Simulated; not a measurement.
# Bands of ZnS along high-symmetry lines by LDA and r²SCAN

Wurtzite-2H (ZnS), hexagonal, space group P6₃mc (No. 186), with a = 3.738 Å and c = 6.143 Å. The same cell and path were run with LDA and r²SCAN. Each set has its zero at its own valence-band top.

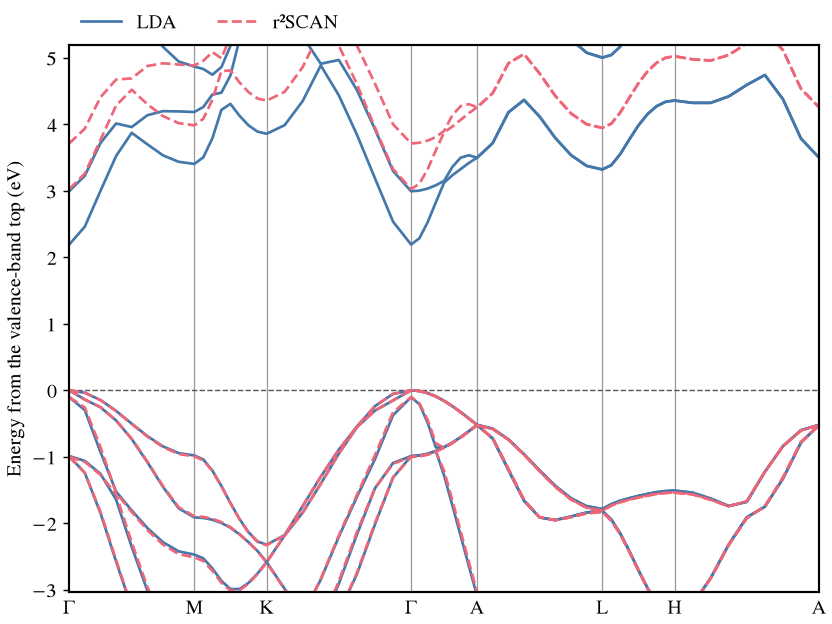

| functional | gap on the path (eV) | smallest vertical gap (eV) | valence top | conduction bottom |
| --- | --- | --- | --- | --- |
| LDA | 2.19 | 2.19 | Γ | Γ |
| r²SCAN | 3.03 | 3.03 | Γ | Γ |

r²SCAN gives the widest gap on this path, 3.03 eV, and LDA the narrowest, 2.19 eV: 0.84 eV apart. Both band edges stay at the same points.

Unless a measurement is named, the values are calculated.

Run times and hardware (ZnS, 4 atoms, k-mesh 9×9×6), all on 2 threads of Intel Xeon at 2.60GHz (Ice Lake), shared host:

| run | level | cutoff | dense mesh | wall time |
| --- | --- | --- | --- | --- |
| cell relaxation | LDA | 420 eV | – | 6.5 s |
| SCF, dense-mesh levels and bands, from a saved state | LDA | 420 eV | 18×18×10 | 14 s |
| SCF | r2SCAN | 500 eV | – | 7 s |
| SCF, dense-mesh levels and bands, from a saved state | r2SCAN | 500 eV | 18×18×8 | 22 s |
